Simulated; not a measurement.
# CeO₂: band edges and thermopower

CeO₂ in the cubic space group Fm3̄m, with a = 5.464 Å. Bands from the unnamed code (PBE and spin–orbit coupling, 16 × 16 × 16 k-points) were interpolated to a fine mesh. Transport follows from them with one relaxation time τ for all states and with bands that stay as they are when carriers are added.

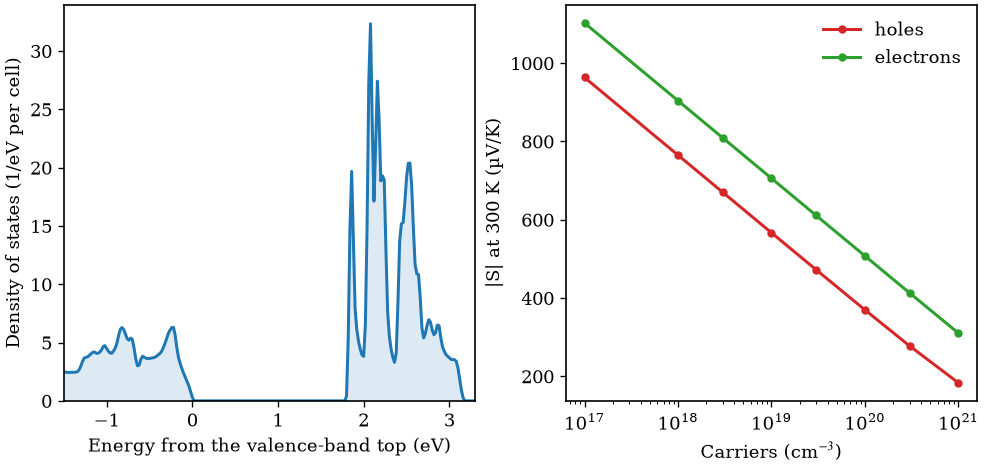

The computed gap is 1.80 eV; gaps from PBE are as a rule too small. Within 0.3 eV of the edges of the gap the cell has 1.1 states below and 3.7 above, both spins counted. Where an edge holds more states, the same number of carriers leaves the Fermi level further out of the band, so |S| is larger for electrons: 507 against 370 µV/K for holes at 10²⁰ cm⁻³.

Wall times in the study that this comes from, which may hold more runs than are used here (CeO2, 3 atoms), all on 2 threads of AMD EPYC 9R45 (Zen 5), shared host:

| program | run | level | k-mesh | cutoff | dense mesh | runs | wall time |
| --- | --- | --- | --- | --- | --- | --- | --- |
| unnamed code | SCF | PBE | 6×6×6 | 420 eV | – | 1 | 1.1 s |
| unnamed code | cell relaxation | PBE | 10×10×10 | 420 eV | – | 2 | 2.1 to 4.5 s each |
| unnamed code | SCF, dense-mesh levels and bands, from a saved state | PBE | 10×10×10 | 420 eV | 18×18×18 | 1 | 1.8 s |
| unnamed code | SCF and states at listed k-points, from a saved state | PBE | 10×10×10 | 420 eV | – | 3 | 0.56 to 1.1 s each |
| BoltzTraP2 | BoltzTraP2 interpolation and integration | PBE | – | – | 18×18×18 | 1 | 4.2 s |
| unnamed code | SCF and states at listed k-points | PBE | 8×8×8 | 420 eV | – | 4 | 0.51 to 0.8 s each |
| unnamed code | SCF | PBE | 8×8×8 | 420 eV | – | 2 | 0.57 to 4.1 s each |
| unnamed code | relaxation of atoms and states at listed k-points | PBE | 8×8×8 | 420 eV | – | 2 | 1.9 to 2 s each |
| unnamed code | DFPT phonons | PBE | 10×10×10 | 420 eV | – | 1 | 25 s |
| unnamed code | SCF | PBE, spin-orbit | 10×10×10 | 420 eV | – | 1 | 4.4 s |
| unnamed code | SCF, dense-mesh levels and bands, from a saved state | PBE, spin-orbit | 10×10×10 | 420 eV | 16×16×16 | 1 | 11 s |
| unnamed code | SCF and states at listed k-points, from a saved state | PBE, spin-orbit | 10×10×10 | 420 eV | – | 3 | 4 to 16 s each |
